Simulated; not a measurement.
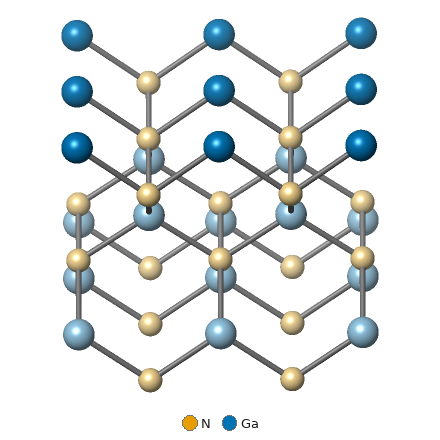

The system is CO on a GaN(100) slab cut from the F-43m phase, its upper half relaxed before the scan (24 atoms of substrate and one adsorbate in a 2 × 2 cell); the picture shows it without the atoms that are moved over the map. 
- CO (O end down) is moved over the surface cell at a fixed height above a rigid substrate; the origin of the map has the adsorbate above Ga21; the height is held at 3.80 Å.
- Places are given modulo a cell vector. The map is drawn in real space over the plane of the surface.
- The scan uses a 4 × 4 grid; 9 points were computed and 7 follow by symmetry.
- Places are given in fractions of the 1 × 1 surface cell.
- Energies are in meV, from the lowest grid point.
- At a fixed height the lowest place need not be the adsorption site.
- Theory: DFT PBE+D3(BJ), scalar-relativistic, plane waves, PAW. Settings: cutoff 420 eV, k-mesh 4×4×1, gaussian smearing 0.05 eV, no spin polarisation.

Range: position of O25 along the first surface vector from 0.00 to 0.75; position of O25 along the second surface vector from 0.00 to 0.75.

**What will the energy surface look like?**

The lowest grid point is at a fourfold hollow over a third-layer Ga atom, (2/4, 2/4) of the cell vectors. The highest grid point, the top site over a surface Ga atom, (0/4, 0/4) of the cell vectors, lies 8.3 meV above the lowest.

```csv
"second ↓, first →",0/4,1/4,2/4,3/4
3/4,7.2,3.8,0.5,3.8
2/4,6.2,3.1,0.0,3.1
1/4,7.2,3.8,0.5,3.8
0/4,8.3,4.6,1.0,4.6
```

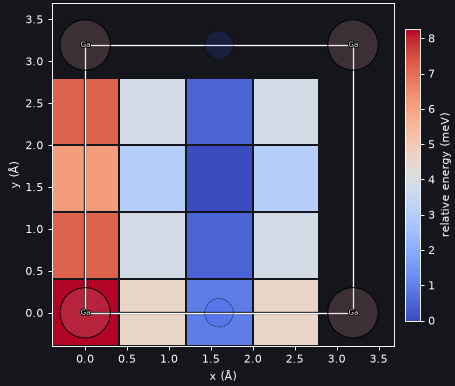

In the figure: one coloured cell a grid point, labelled circles for the atoms of the top layer and small ones for the second layer, the outline of one cell of the plane.

The whole map (9 points run) took 11 min on 4 threads of Arm Neoverse V2 (shared host).

PAW datasets: the set soft_1.
